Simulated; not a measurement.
# Bands by layer and vacuum level of trilayer T-GeI2, part 3 of 3

Wanted: the bands by layer, the work function or ionisation potential, and valence spectra of trilayer T-GeI2.

DFT, PBEsol, plane-wave PAW, default files, scalar-relativistic (the session's first sound run).

So far, gap on the k-mesh (eV): step 2 (relaxing the atoms) 1.86; step 3 (bands by layer) 1.86.

**4. With spin–orbit coupling**

This step: DFT, PBEsol, plane-wave PAW, default files, with spin-orbit coupling.

Spin–orbit coupling splits and shifts levels of heavy atoms, so the bands are solved again with spinors.

input.yaml reads:

```yaml
crystal:
  lattice:
    - [4.1300000002, 0.0, 0.0]
    - [-2.0650000001, 3.5766849178, 0.0]
    - [0.0, 0.0, 31.975]
  atoms:
    - { symbol: I, position: [0.3333333333, 0.6666666667, 0.76009024] }
    - { symbol: Ge, position: [0.0, 0.0, 0.7055302066] }
    - { symbol: I, position: [0.6666666667, 0.3333333333, 0.6509871462] }
    - { symbol: I, position: [0.3333333333, 0.6666666667, 0.5543682757] }
    - { symbol: Ge, position: [0.0, 0.0, 0.5] }
    - { symbol: I, position: [0.6666666667, 0.3333333333, 0.4456317243] }
    - { symbol: I, position: [0.3333333333, 0.6666666667, 0.3490128538] }
    - { symbol: Ge, position: [0.0, 0.0, 0.2944697934] }
    - { symbol: I, position: [0.6666666667, 0.3333333333, 0.23990976] }
kpoints:
  mp_grid: { grid: [6, 6, 1] }
  band_path:
    path:
      - [0.3333333333333, 0.3333333333333, 0.0]
      - [0.0, 0.0, 0.0]
      - [0.5, 0.0, 0.0]
      - [0.3333333333333, 0.3333333333333, 0.0]
    npoints: 20
scf:
  occupations: { method: fermi_dirac, width: 0.02 }
  n_extra_bands: 32
hamiltonian:
  xc: pbesol
  pseudopotentials: { kind: paw_fr }
output:
  forces: true
  write_potential: true
  volumetric_format: []
  fatbands: true
magnetization:
  noncollinear: true
  spin_orbit: true
```

Command:

```
$ dft run input.yaml --threads 4 --pin off --max-ram 12288MiB --backend cpu --events-out ev --progress --plain --runs-dir out
```

Numbers of over 12 decimals in the logs are rounded to 6 here.

The program printed:

```text
[...]
non-collinear run that drives no moment, with spin-orbit: no starting moment large enough to seed its density (crystal.atoms[].spin), no starting occupations that ask for one, no magnetisation constraint and no magnetic field, so the semilocal B_xc is pinned to zero
Crystal: 9 atoms, lattice volume = 472.325 Å³
Basis set: ecut = 420 eV, 9107 PW (Γ), exchange–correlation on 60×60×432 points (8 copies of the dense FFT grid, shifted against one another)
Bands: 176, of which v1, the nominal top of the filled ones, is band 144 counted from 1 (143 counted from 0)
Symmetry: 12 space group operations + 12 with time reversal
[...]
k-points: 7 of 36
Projection manifold: j_resolved (fully-relativistic pseudo-atomic orbitals)
[...]
SCF iter   1: F=—  HF=-57375.347887 eV  |F-HF|=—  |Δ(HF+E_count)|=         —  Δρ=8.91e-3  dr2=4.70e-1  dr2_m=0.00e0 (ungated)  ethr=3.47e-4  |M|=0.00e0 ∫|m|=0.00e0 μB  |m|>n=0.0e0 m-floor=0.0e0 τ_xc=0.0e0  β_m=0.30  ⟨swp⟩=6.6  Hψ=3935  notcnv=0  defer=2
[...]
spin=Noncollinear: Resta preconditioning applied to the charge; magnetization (m_x, m_y, m_z) channels mix plain (no charge-response kernel on spin).
SCF iter   2: F=—  HF=-57375.281432 eV  |F-HF|=—  |Δ(HF+E_count)|=   6.65e-2  Δρ=6.28e-3  dr2=1.98e-1  dr2_m=0.00e0 (ungated)  ethr=3.27e-4  |M|=0.00e0 ∫|m|=0.00e0 μB  |m|>n=0.0e0 m-floor=0.0e0 τ_xc=0.0e0  β_m=0.58  ⟨swp⟩=2.4  Hψ=735  notcnv=0  defer=84
[...]
SCF iter   9: F=-57375.249415 eV  HF=-57375.249415 eV  |F-HF|=7.63e-9  |Δ(HF+E_count)|=   6.17e-7  Δρ=1.75e-6  dr2=3.68e-8  dr2_m=0.00e0 (ungated)  ethr=6.94e-11  |M|=0.00e0 ∫|m|=0.00e0 μB  |m|>n=0.0e0 m-floor=0.0e0 τ_xc=0.0e0  ⟨swp⟩=20.3  Hψ=5238  notcnv=0
SCF 1 converged in 9 iterations: F = -57375.249415 eV  dr2 = 3.68e-8
[...]
SCF converged after 9 iterations
Magnetization: |M| = 0.0000 μB,  M = (+0.0000, +0.0000, +0.0000) μB
Absolute magnetization: 0.0000 μB (∫|m|)
  site 0: m = (+0.0000, +0.0000, +0.0000) μB, |m| = 0.0000 μB  (R = 1.22 Å)
  site 1: m = (+0.0000, +0.0000, +0.0000) μB, |m| = 0.0000 μB  (R = 1.22 Å)
  site 2: m = (+0.0000, +0.0000, +0.0000) μB, |m| = 0.0000 μB  (R = 1.22 Å)
  site 3: m = (+0.0000, +0.0000, +0.0000) μB, |m| = 0.0000 μB  (R = 1.22 Å)
  site 4: m = (+0.0000, +0.0000, +0.0000) μB, |m| = 0.0000 μB  (R = 1.22 Å)
  site 5: m = (+0.0000, +0.0000, +0.0000) μB, |m| = 0.0000 μB  (R = 1.22 Å)
  site 6: m = (+0.0000, +0.0000, +0.0000) μB, |m| = 0.0000 μB  (R = 1.22 Å)
  site 7: m = (+0.0000, +0.0000, +0.0000) μB, |m| = 0.0000 μB  (R = 1.22 Å)
  site 8: m = (+0.0000, +0.0000, +0.0000) μB, |m| = 0.0000 μB  (R = 1.22 Å)
Free energy (F): -57375.249415 eV
[...]
Internal energy: -57375.249415 eV  (E = F + TS)
E sigma→0 (E₀):  -57375.249415 eV
Fermi energy:    3.182257 eV
[...]
--- Forces (eV/Å), atoms counted from 1 ---
  atom   1  I     -0.00000000     0.00000000     0.08997604
  atom   2  Ge    -0.00000000    -0.00000000     0.03808903
  atom   3  I      0.00000000    -0.00000000     0.01208228
  atom   4  I      0.00000000     0.00000000     0.00875683
  atom   5  Ge     0.00000000    -0.00000000     0.00000000
  atom   6  I      0.00000000    -0.00000000    -0.00875683
  atom   7  I     -0.00000000     0.00000000    -0.01208228
  atom   8  Ge     0.00000000     0.00000000    -0.03808903
  atom   9  I      0.00000000    -0.00000000    -0.08997604
  max |Σ_I F_I| component: 1.39e-17 eV/Å
--- Band table (eV; the first three rows and the last of 7) ---
  k-point 0: bands = [... 140 lower, 1.9376, 1.9376, 2.3205, 2.3205, 4.0291, 4.0291, 4.1298, 4.1298, ... 28 higher]
  k-point 1: bands = [... 140 lower, 2.1252, 2.1252, 2.2870, 2.2870, 4.3811, 4.3811, 4.5722, 4.5722, ... 28 higher]
  k-point 2: bands = [... 140 lower, 1.5403, 1.5403, 1.7796, 1.7796, 4.6424, 4.6424, 4.8624, 4.8624, ... 28 higher]
  k-point 6: bands = [... 140 lower, 1.6113, 1.6113, 1.9678, 1.9678, 5.0874, 5.0874, 5.1115, 5.1115, ... 28 higher]
```

It took 18 min on 4 threads of Arm Neoverse V1, shared host; peak memory 6.9 GiB.

This step gave:

```
free energy                                                         : -57375.2494 eV
Fermi energy                                                        : 3.182 eV
gap on the k-mesh                                                   : 1.709 eV
gap on the path                                                     : 1.706 eV
least direct gap on the path                                        : 1.709 eV
valence top on path                                                 : 0.0028 eV
ionisation potential, upper face                                    : 5.367 eV
upper vacuum level less the lowest empty level (Kohn–Sham affinity) : 3.659 eV
ionisation potential, lower face                                    : 5.367 eV
```

Electronic bands along the path, in eV, zero at the valence-band maximum; v1 is the highest filled band, c1 the lowest empty one:

| point | v4 | v3 | v2 | v1 | c1 | c2 | c3 | c4 |
| --- | --- | --- | --- | --- | --- | --- | --- | --- |
| K | -0.71 | -0.71 | -0.35 | -0.35 | 2.77 | 2.77 | 2.79 | 2.79 |
| Γ | -0.38 | -0.38 | 0.00 | 0.00 | 1.71 | 1.71 | 1.81 | 1.81 |
| M | -1.11 | -1.11 | -0.74 | -0.74 | 2.27 | 2.27 | 2.53 | 2.53 |
| K | -0.71 | -0.71 | -0.35 | -0.35 | 2.77 | 2.77 | 2.79 | 2.79 |

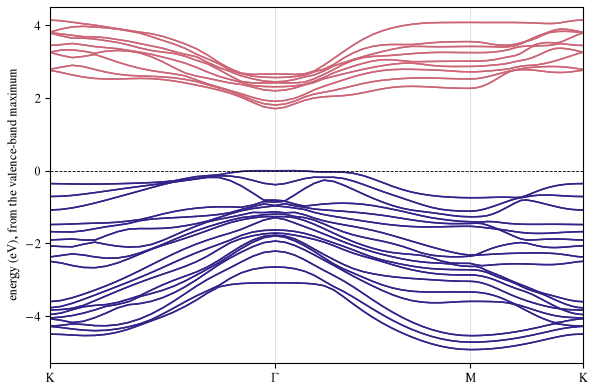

Electronic bands along the path; lines of filled and empty bands in two colours.

Side by side:

| quantity | this run | base run | difference |
| --- | --- | --- | --- |
| ionisation potential, upper face (eV) | 5.3674 | 5.4803 | -0.113 |
| upper vacuum level less the lowest empty level (Kohn–Sham affinity) (eV) | 3.6588 | 3.6403 | 0.0185 |
| gap on the path (eV) | 1.7058 | 1.84 | -0.134 |
| gap on the k-mesh (eV) | 1.7086 | 1.8641 | -0.156 |

The two runs differ clearly in the gap on the k-mesh: 1.71 eV against 1.86 eV.

**5. Other settings: total_charge = 1 and scf.lower_state_search = "light"**

This step: DFT, PBEsol, plane-wave PAW, default files, scalar-relativistic; changed: total_charge = 1, scf.lower_state_search = "light".

Some settings are changed to see whether the read-outs move.

input.yaml: that of step 4 with these lines changed.

```diff
@@ -17,15 +17,9 @@
   mp_grid: { grid: [6, 6, 1] }
-  band_path:
-    path:
-      - [0.3333333333333, 0.3333333333333, 0.0]
-      - [0.0, 0.0, 0.0]
-      - [0.5, 0.0, 0.0]
-      - [0.3333333333333, 0.3333333333333, 0.0]
-    npoints: 20
 scf:
   occupations: { method: fermi_dirac, width: 0.02 }
-  n_extra_bands: 32
+  n_extra_bands: 16
+  lower_state_search: light
 hamiltonian:
   xc: pbesol
-  pseudopotentials: { kind: paw_fr }
+  pseudopotentials: { kind: paw }
 output:
@@ -34,5 +28,7 @@
   volumetric_format: []
-  fatbands: true
-magnetization:
-  noncollinear: true
-  spin_orbit: true
+  dos:
+    projected: true
+    de: 0.05
+    e_range: [-30, 12]
+    method: { smearing: { sigma: 0.12, scheme: gaussian } }
+total_charge: 1
```

The program printed:

```text
[...]
Crystal: 9 atoms, lattice volume = 472.325 Å³
Basis set: ecut = 420 eV, 9107 PW (Γ), exchange–correlation on 60×60×432 points (8 copies of the dense FFT grid, shifted against one another)
Bands: 88, of which v1, the nominal top of the filled ones, is band 72 counted from 1 (71 counted from 0)
Symmetry: 12 space group operations
[...]
k-points: 7 of 36
[...]
SCF iter   1: F=—  HF=-57382.205804 eV  |F-HF|=—  |Δ(HF+E_count)|=         —  Δρ=7.05e-2  dr2=1.01e3  ethr=1.77e-3  ⟨swp⟩=14.3  Hψ=3939  notcnv=0  defer=12
[...]
SCF iter  15: F=-57358.046719 eV  HF=-57358.046719 eV  |F-HF|=1.20e-8  |Δ(HF+E_count)|=   1.61e-8  Δρ=1.21e-6  dr2=1.42e-8  ethr=6.99e-11  ⟨swp⟩=27.7  Hψ=6042  notcnv=0
SCF 1 converged in 15 iterations: F = -57358.046719 eV  dr2 = 1.42e-8
[...]
SCF converged after 15 iterations
Free energy (F): -57358.046719 eV
[...]
Internal energy: -57358.037376 eV  (E = F + TS)
E sigma→0 (E₀):  -57358.042047 eV
Entropy (-TS):   -0.009343 eV (-1.038 meV/atom)
Fermi energy:    -0.365219 eV
[...]
--- Forces (eV/Å), atoms counted from 1 ---
  atom   1  I     -0.00000000     0.00000000     0.01871289
  atom   2  Ge    -0.00000000     0.00000000     0.37603388
  atom   3  I     -0.00000000    -0.00000000    -0.04496648
  atom   4  I      0.00000000     0.00000000     0.01674053
  atom   5  Ge     0.00000000     0.00000000     0.00000000
  atom   6  I      0.00000000    -0.00000000    -0.01674053
  atom   7  I      0.00000000     0.00000000     0.04496648
  atom   8  Ge     0.00000000    -0.00000000    -0.37603388
  atom   9  I      0.00000000    -0.00000000    -0.01871289
  max |Σ_I F_I| component: 2.08e-17 eV/Å
--- Band table (eV; the first three rows and the last of 7) ---
  k-point 0: bands = [... 68 lower, -1.1987, -1.0640, -0.5368, -0.1929, 1.7142, 1.8456, 1.9450, 2.2461, ... 12 higher]
  k-point 1: bands = [... 68 lower, -1.1271, -0.4779, -0.2867, -0.1682, 2.0603, 2.2916, 2.5024, 2.5681, ... 12 higher]
  k-point 2: bands = [... 68 lower, -1.2871, -1.2136, -0.9094, -0.7196, 2.3394, 2.6174, 2.8496, 2.9100, ... 12 higher]
  k-point 6: bands = [... 68 lower, -1.5603, -1.1268, -0.7264, -0.4222, 2.7763, 2.7763, 3.3172, 3.3172, ... 12 higher]
```

Elapsed: 11 s, on 4 threads; peak memory 1.3 GiB; 43 s of CPU time.

Numbers from this step:

| Quantity | Value |
| --- | --- |
| free energy | -57358.0467 eV |
| energy at zero smearing | -57358.0420 eV |
| smearing term TS | 0.009343 eV |
| Fermi energy | -0.3652 eV |
| zero of energy | Fermi level |
| share of occupied states in no projected shell | 0.0038 of the occupied states in the window |
| DOS at the Fermi level | 5.714 states/eV/cell |

The free energy moves by 103.2 meV an atom against the base run.

**6. What came out**

```json
{
  "ionisation potential": "5.48 eV",
  "electron affinity (Kohn–Sham)": "3.64 eV"
}
```

What this shows: The valence top of trilayer T-GeI2 lies 5.48 eV below the vacuum and the lowest empty level 3.64 eV without spin–orbit coupling (5.37 and 3.66 eV with it). The gap on the path is nearly direct (the least direct gap, at Γ, is within 0.03 eV); with spin–orbit coupling it is nearly direct (the least direct gap, at Γ, is within 0.03 eV), 1.71 eV. At 21.2 eV the valence spectrum has its highest listed peaks within 10.7 eV at 0.6 eV (I 5p), 1.4 eV (I 5p), 1.8 eV (I 5p), 2.4 eV (I 5p) and 3.1 eV (I 5p). At 1486.7 eV the valence spectrum has its highest listed peaks within 13 eV at 1.2 eV (I 5p), 1.4 eV (I 5p), 1.9 eV (I 5p), 2.4 eV (I 5p) and 12.3 eV (I 5s), and the deeper Ge 3d line at 24.3 eV is higher still (without the spin–orbit splitting that a measurement shows). The shell named is the one with most of the intensity, cross sections included, not always the one with most states there. In the main run, from 1486.7 eV towards hard X-rays the I 5s share grows by 29 points, as its cross section falls more slowly with photon energy than those of the shells it gains on. With spin-orbit coupling on, the ionisation potential moves from 5.48 to 5.37 eV. The in-plane lattice is the parent's, not this functional's own, and band edges are sensitive to such strain. Where the k-mesh misses a band edge that the path finds, ionisation potential and affinity are moved to the path's edges (step: bands). Semilocal functionals put filled localised shells such as Ge 3d too near the top of the filled states. The affinity uses the Kohn–Sham gap, which is too small, so the true affinity is lower and the true ionisation potential usually higher.

[Logs are printed without paths, hosts, clocks, repeated set-up lines and the standing remarks that a program may print on its own settings, such as how far it seeks lower states.]

[Hosts, paths, dates, database ids (printed as entryN), source tags and the programs' standing remarks are cut or masked in the printed files.]

[Maps of the electrostatic potential energy from the program leave out the sawtooth potential of an applied field or a dipole correction, so their vacuum need not be flat; work functions include it.]
